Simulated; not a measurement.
# The band structure of CsPbCl₃

CsPbCl₃, cubic, space group Pm3̄m (No. 221), with a = 5.605 Å. The bands below were computed with PBE (a plane-wave cutoff of 420 eV and 4 × 4 × 4 k-points). Dots are the computed points. Zero is the top of the valence band.

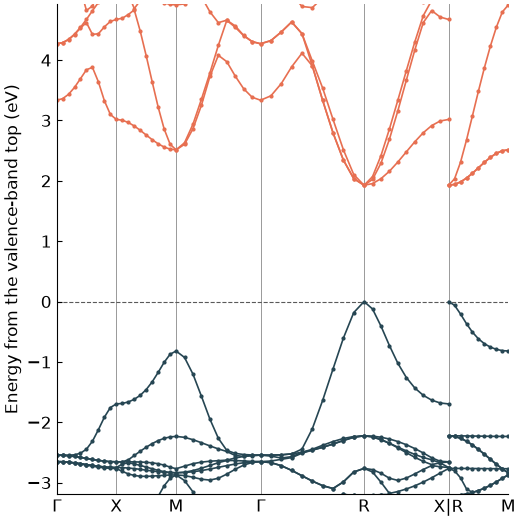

Both band edges lie at R on this path. The smallest gap on the path, 1.93 eV, is a vertical one to within 0.01 eV. Gaps from PBE tend to fall short of measured ones, often by a third or more. Spin–orbit coupling is left out; with Pb in the crystal it would split and shift some of these bands, gaps included.

The run (SCF and bands, PBE, CsPbCl3, 5 atoms, k-mesh 4×4×4, cutoff 420 eV) took 6.3 s on 1 × NVIDIA H100 80GB HBM3 (shared by up to 3 runs) with 3 threads of AMD EPYC 7R13 (Zen 3), shared host.
